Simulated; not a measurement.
Single-point calculation of Ti$_{9}$Si (part 1 of 2)

The run: single-point calculation of Ti$_{9}$Si (slab, 10 atoms in the cell). Method and program: DFT PBE+D3(BJ), scalar-relativistic, plane waves, PAW, PAW set soft_1, no spin polarisation.

The structure derives from a Materials Project entry. Figures and captions count atoms from 1; the log counts them from 0 in places.

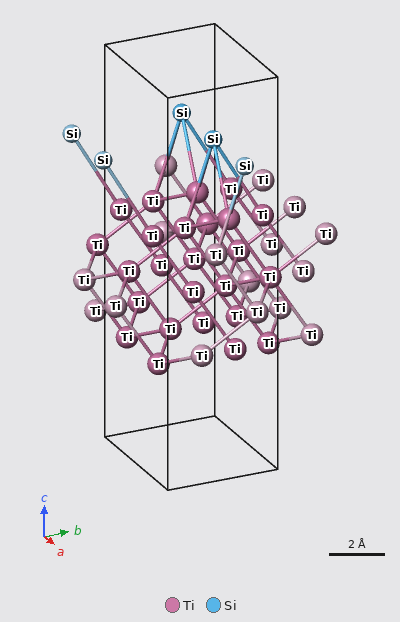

Fig. 1: The input geometry (ball-and-stick view of the 2 × 1 repeat of the cell, with the vacuum cut short, seen slightly off an axis; neighbours outside the cell are drawn fainter).

## Input
```yaml
crystal:
  lattice:
    - [4.4945043382, 0.0, 0.0]
    - [-2.2472521691, 4.7862921018, 0.0]
    - [0.0, 0.0, 22.4132660637]
  atoms:
    - { symbol: Ti, position: [0.5255594, 0.0511188, 0.1784657349] }
    - { symbol: Ti, position: [0.83067128, 0.66134256, 0.1953093904] }
    - { symbol: Ti, position: [0.13578316, 0.27156632, 0.2121530459] }
    - { symbol: Ti, position: [0.35623068, 0.71246136, 0.2795276677] }
    - { symbol: Ti, position: [0.6645445056, 0.3290253357, 0.2959575213] }
    - { symbol: Ti, position: [0.9709277949, 0.9415834331, 0.3131009545] }
    - { symbol: Ti, position: [0.191859366, 0.3842771862, 0.3807438705] }
    - { symbol: Ti, position: [0.5022405383, 0.0046866772, 0.3942145273] }
    - { symbol: Ti, position: [0.8055868414, 0.6113259178, 0.4155247181] }
    - { symbol: Si, position: [1.3055868414, 0.6113259178, 0.5270658025] }
basis:
  ecutwfc: 420
kpoints:
  mp_grid: { grid: [7, 6, 1] }
hamiltonian:
  xc: pbe
  pseudopotentials: { kind: paw, paw: { folder: soft_1 } }
  dispersion: d3bj
scf:
  occupations: { method: gaussian, width: 0.1 }
output:
  forces: true
  eigenvalues: true
  write_density: true
  write_potential: true
  elf: true
  volumetric_format: npy
efield:
  axis: 3
  dipole_correction: true
  ramp_width: 0.04
```

Run on 2 threads of Intel Xeon (Granite Rapids), 32 GiB of memory available, shared host.

Launch command:
```bash
dft run input.yaml --threads 2 --pin off --max-ram 6144MiB --backend cpu --events-out ev --progress --plain --runs-dir out
```

## What the program printed
```
Engine: dft, x86_64-unknown-linux-gnu
Pseudopotentials: kind: paw
Pseudopotential: Ti, paw, valence charge 12, recommended cutoff 420 eV (normal), [file]
Pseudopotential: Si, paw, valence charge 4, recommended cutoff 420 eV (normal), [file]
Functional definition: PBE
  parameter kappa = 0.804
  parameter beta = 0.06672455060314922
  exchange = pbe_x(kappa = kappa, mu = beta*pi^2/3)
  correlation = pbe_c(beta = beta)
Crystal: 10 atoms, lattice volume = 482.154 Å³
Basis set: ecut = 420 eV, 9439 PW (Γ), exchange–correlation on 64×72×300 points (8 copies of the dense FFT grid, shifted against one another)
Bands: 68, of which v1, the nominal top of the filled ones, is band 56 counted from 1 (55 counted from 0)
Symmetry: 1 space group operations
Space group: P1 (ITA 1), of the structure as read, at distance tolerance 7.8e-5 Å
k-points: 22 of 42 (time reversal used)
Non-local potential: Ti, projectors of the file, l = 0: 3, l = 1: 2, l = 2: 3, l = 3: 1
Non-local potential: Si, projectors of the file, l = 0: 2, l = 1: 2, l = 2: 1
PAW form: soft (Blöchl's): semilocal exchange-correlation on the pseudo side does not see the compensation charge
PAW one-centre angular grid: Ti, 590 points (default); XC on 64 Gauss nodes
PAW one-centre angular grid: Si, 110 points (default); XC on 64 Gauss nodes
Initial density: superposition of atomic densities (neutral atoms: chi_scale 0, normalization atom)
Initial wavefunctions: pseudopotential atomic-orbital guess
Functional: x = pbe(κ = 0.804, μ = 0.2195149727645171), c = pbe(β = 0.06672455060314922)
SCF iter   1: F=—  HF=-23143.049056 eV  |F-HF|=—  |Δ(HF+E_count)|=         —  Δρ=6.10e-2  dr2=2.27e2  ethr=3.10e-3  p=-0.000 e·Å  D=-1.22e-8 V/Å  ΔV_dip=0.00 eV  dr2_dipole=1.73e1  V_vac-E_F(+/−)=8.02/8.02 eV  ⟨swp⟩=10.5  Hψ=7754  notcnv=0
efield: sawtooth ramp at fractional position 0.8328 (placed from the atoms, in the widest stretch of the axis that holds none; the zero of the levels goes with the place), width 0.0400; the density the first Hamiltonian is built on has a dipole p = -0.000 e·Å; the dipole correction subtracts the counter field D = -1.22e-8 V/Å, which shifts the + side's vacuum level by +0.00 eV against the − side's; the planar-averaged density in the ramp window peaks in size at 5.6e-7 e/Å³
preconditioner: auto → LDOS  [metal: Δε(μ)=0.009 eV  Ē_g=2.858 eV  σ=0.100 eV  W_gap=0.05  n_scr=84 (ndim 8)  ℏωp=10.7 eV  f_vac=0.516  D(μ)=15.77/eV (n_scr^D=110)  β→1.0]
SCF iter   2: F=—  HF=-23148.028215 eV  |F-HF|=—  |Δ(HF+E_count)|=    4.98e0  Δρ=5.88e-2  dr2=3.69e2  ethr=3.10e-3  p=0.293 e·Å  D=1.10e-1 V/Å  ΔV_dip=-2.46 eV  dr2_dipole=1.15e2  V_vac-E_F(+/−)=-0.26/2.20 eV  ⟨swp⟩=16.5  Hψ=12392  notcnv=0  defer=74
SCF iter   3: F=—  HF=-23131.772967 eV  |F-HF|=—  |Δ(HF+E_count)|=    1.63e1  Δρ=2.62e-2  dr2=5.89e1  ethr=3.10e-3  p=0.163 e·Å  D=6.11e-2 V/Å  ΔV_dip=-1.37 eV  dr2_dipole=2.67e1  V_vac-E_F(+/−)=3.25/4.61 eV  ⟨swp⟩=11.4  Hψ=6290  notcnv=0  defer=64
SCF iter   4: F=—  HF=-23131.935832 eV  |F-HF|=—  |Δ(HF+E_count)|=   1.63e-1  Δρ=2.12e-2  dr2=2.23e1  ethr=3.10e-3  p=0.765 e·Å  D=2.87e-1 V/Å  ΔV_dip=-6.43 eV  dr2_dipole=1.62e0  V_vac-E_F(+/−)=-1.83/4.52 eV  ⟨swp⟩=10.2  Hψ=4092  notcnv=0  defer=69
SCF iter   5: F=—  HF=-23130.406909 eV  |F-HF|=—  |Δ(HF+E_count)|=    1.53e0  Δρ=1.06e-2  dr2=5.94e0  ethr=3.10e-3  p=0.442 e·Å  D=1.66e-1 V/Å  ΔV_dip=-3.72 eV  dr2_dipole=1.32e0  V_vac-E_F(+/−)=0.95/4.62 eV  ⟨swp⟩=6.2  Hψ=2843  notcnv=0  defer=69
SCF iter   6: F=—  HF=-23130.054954 eV  |F-HF|=—  |Δ(HF+E_count)|=   3.52e-1  Δρ=2.45e-3  dr2=1.71e-1  ethr=3.10e-3  p=0.328 e·Å  D=1.23e-1 V/Å  ΔV_dip=-2.76 eV  dr2_dipole=2.88e-1  V_vac-E_F(+/−)=1.63/4.31 eV  ⟨swp⟩=5.6  Hψ=2668  notcnv=0  defer=58
SCF iter   7: F=—  HF=-23129.999840 eV  |F-HF|=—  |Δ(HF+E_count)|=   5.51e-2  Δρ=2.68e-3  dr2=4.96e-1  ethr=1.52e-4  p=0.185 e·Å  D=6.94e-2 V/Å  ΔV_dip=-1.55 eV  dr2_dipole=4.30e-1  V_vac-E_F(+/−)=2.66/4.15 eV  ⟨swp⟩=3.9  Hψ=2523  notcnv=0  defer=51
SCF iter   8: F=—  HF=-23129.963320 eV  |F-HF|=—  |Δ(HF+E_count)|=   3.65e-2  Δρ=7.52e-4  dr2=4.08e-2  ethr=1.52e-4  p=0.111 e·Å  D=4.17e-2 V/Å  ΔV_dip=-0.93 eV  dr2_dipole=3.39e-2  V_vac-E_F(+/−)=3.18/4.07 eV  ⟨swp⟩=2.3  Hψ=1685  notcnv=0  defer=49
SCF iter   9: F=—  HF=-23129.945678 eV  |F-HF|=—  |Δ(HF+E_count)|=   1.76e-2  Δρ=8.61e-4  dr2=3.37e-2  ethr=3.64e-5  p=0.038 e·Å  D=1.42e-2 V/Å  ΔV_dip=-0.32 eV  dr2_dipole=3.14e-4  V_vac-E_F(+/−)=3.76/4.06 eV  ⟨swp⟩=2.3  Hψ=1827  notcnv=0  defer=48
SCF iter  10: F=—  HF=-23129.936022 eV  |F-HF|=—  |Δ(HF+E_count)|=   9.66e-3  Δρ=5.70e-4  dr2=1.38e-2  ethr=3.01e-5  p=-0.032 e·Å  D=-1.19e-2 V/Å  ΔV_dip=0.27 eV  dr2_dipole=1.94e-3  V_vac-E_F(+/−)=4.32/4.05 eV  ⟨swp⟩=2.0  Hψ=1901  notcnv=0  defer=48
SCF iter  11: F=—  HF=-23129.934733 eV  |F-HF|=—  |Δ(HF+E_count)|=   1.29e-3  Δρ=2.87e-4  dr2=9.14e-4  ethr=1.23e-5  p=-0.059 e·Å  D=-2.23e-2 V/Å  ΔV_dip=0.50 eV  dr2_dipole=2.19e-4  V_vac-E_F(+/−)=4.56/4.05 eV  ⟨swp⟩=2.0  Hψ=1886  notcnv=0  defer=48
SCF iter  12: F=—  HF=-23129.934687 eV  |F-HF|=—  |Δ(HF+E_count)|=   4.63e-5  Δρ=7.58e-5  dr2=2.74e-4  ethr=8.16e-7  p=-0.058 e·Å  D=-2.18e-2 V/Å  ΔV_dip=0.49 eV  dr2_dipole=1.02e-4  V_vac-E_F(+/−)=4.55/4.06 eV  ⟨swp⟩=2.1  Hψ=1953  notcnv=0  defer=48
SCF iter  13: F=—  HF=-23129.934612 eV  |F-HF|=—  |Δ(HF+E_count)|=   7.46e-5  Δρ=3.41e-5  dr2=1.38e-5  ethr=2.45e-7  p=-0.071 e·Å  D=-2.67e-2 V/Å  ΔV_dip=0.60 eV  dr2_dipole=9.09e-8  V_vac-E_F(+/−)=4.67/4.07 eV  ⟨swp⟩=2.5  Hψ=1949  notcnv=0  defer=48
SCF iter  14: F=—  HF=-23129.934717 eV  |F-HF|=—  |Δ(HF+E_count)|=   1.05e-4  Δρ=1.47e-5  dr2=1.93e-6  ethr=1.24e-8  p=-0.071 e·Å  D=-2.68e-2 V/Å  ΔV_dip=0.60 eV  dr2_dipole=3.60e-8  V_vac-E_F(+/−)=4.67/4.07 eV  ⟨swp⟩=4.3  Hψ=2836  notcnv=0  defer=48
SCF iter  15: F=—  HF=-23129.934717 eV  |F-HF|=—  |Δ(HF+E_count)|=   3.55e-7  Δρ=5.50e-6  dr2=2.56e-7  ethr=1.73e-9  p=-0.071 e·Å  D=-2.68e-2 V/Å  ΔV_dip=0.60 eV  dr2_dipole=4.61e-8  V_vac-E_F(+/−)=4.67/4.07 eV  ⟨swp⟩=2.5  Hψ=2555  notcnv=0  defer=48
SCF iter  16: F=-23129.934718 eV  HF=-23129.934718 eV  |F-HF|=3.47e-9  |Δ(HF+E_count)|=   1.12e-7  Δρ=2.07e-6  dr2=3.69e-8  ethr=8.93e-11  p=-0.071 e·Å  D=-2.68e-2 V/Å  ΔV_dip=0.60 eV  dr2_dipole=7.98e-11  V_vac-E_F(+/−)=4.67/4.07 eV  ⟨swp⟩=35.9  Hψ=16469  notcnv=0
SCF 1 converged in 16 iterations: F = -23129.934718 eV  dr2 = 3.69e-8
  greatest PAW one-centre occupation: 0.999 electrons in one spin orbital (limit 2), on the Ti atom at site 4 (counted from 0), in its partial waves of l = 0
```

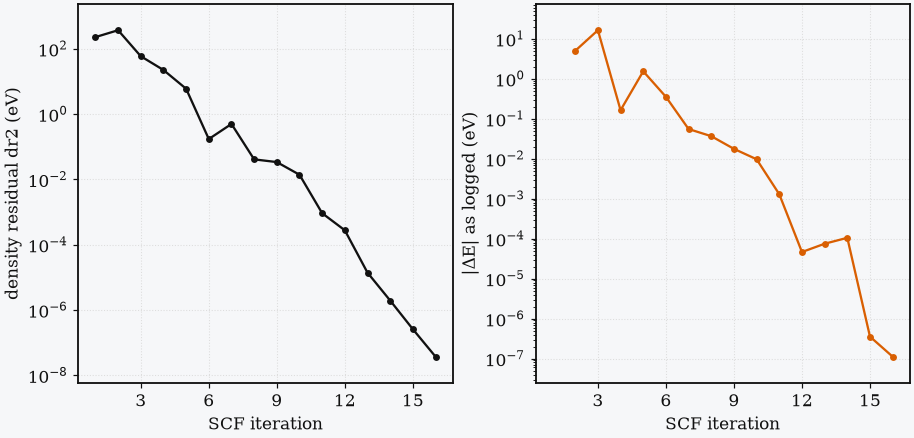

Fig. 2: Convergence of the self-consistent field: density residual dr2 and size of the energy change against the SCF iteration. The residual comes down, with one marked jump up, by a factor of about 3, at step 7.

```
WARN: The output density's exchange-correlation potential varies sharply where the density is thin. Do not read a vacuum level from v_tot or v_xc, or from such a field of the output density. On a cell that repeats whose density bears no net charge and no dipole along the vacuum's axis use v_es (v_loc + v_h of the components); under efield.dipole_correction with no amplitude use v_es + v_field, which holds any external_charges[].barrier, or the levels of the report's work_function block, which leave it out; under a non-zero efield.amplitude the vacuum is tilted and has no level; on a cell that repeats and bears such a dipole with no correction it is tilted too, and efield.dipole_correction with no amplitude gives each side of its ramp a level where efield: is served; in a cell that repeats whose density bears a net charge (total_charge, or a fill off its count) it is curved and has none; of a slab under crystal.periodic whose density bears no net charge use v_es, which has a level on each side, short of where the two are joined; of another it falls or rises all the way out and has none; of a slab beside external_charges read slab_vacuum_level instead, which it has where they leave it neutral. The grid or the basis barely resolves most such structure, and the values can differ between equally converged runs; as a rule a tighter scf.convergence.dr2_threshold does not remove it. Where the density itself ripples (under the LDA too) a higher basis.ecutwfc lessens it. The files hold the spikes' plane waves up to the density's cutoff. Files: v_tot_of_output_density and the like, and their columns of v_z.tsv (output.write_potential); v_xc_of_output_density and the like, and their columns of v_comp_z.tsv (output.write_potential_components). Measured: with its Gaussian average of σ = 0.25 Å subtracted twice, the exchange-correlation potential is over 0.1 eV at 281 of the grid points where the equally averaged density (valence and model cores) is under 1e-3 e/Å³, and 0.263 eV at the most among them, at an averaged density of 5.9e-8 e/Å³. The input density's (outcome.potential() and, of a run that writes arrays, v_tot and v_xc) is over 0.1 eV, so measured, at 114 points of its own thin density, 0.227 eV at the most. See output.write_potential in the manual, Limitations
SCF converged after 16 iterations
Free energy (F): -23129.934718 eV
Harris-Foulkes:  -23129.934718 eV  (|F-HF|=3.47e-9)
Internal energy: -23129.858384 eV  (E = F + TS)
E sigma→0 (E₀):  -23129.896551 eV
Entropy (-TS):   -0.076334 eV (-7.633 meV/atom)
Fermi energy:    1.854893 eV
Dipole field:    D = -0.026759 V/Å  (p = -0.071301 e·Å, saw-weighted, corrected)
Work function:   Φ+ = 4.6743 eV   Φ− = 4.0745 eV
Levels:          The Fermi level and band energies are counted from a zero that moves with the ramp; work functions are not
```

Time and hardware: the PBE+D3(BJ) single point behind this (10 atoms in its input) took 48 s (wall time) on 2 threads of Intel Xeon 6975P-C (Granite Rapids). The machine was shared, so the time is rough. The program was a development build.
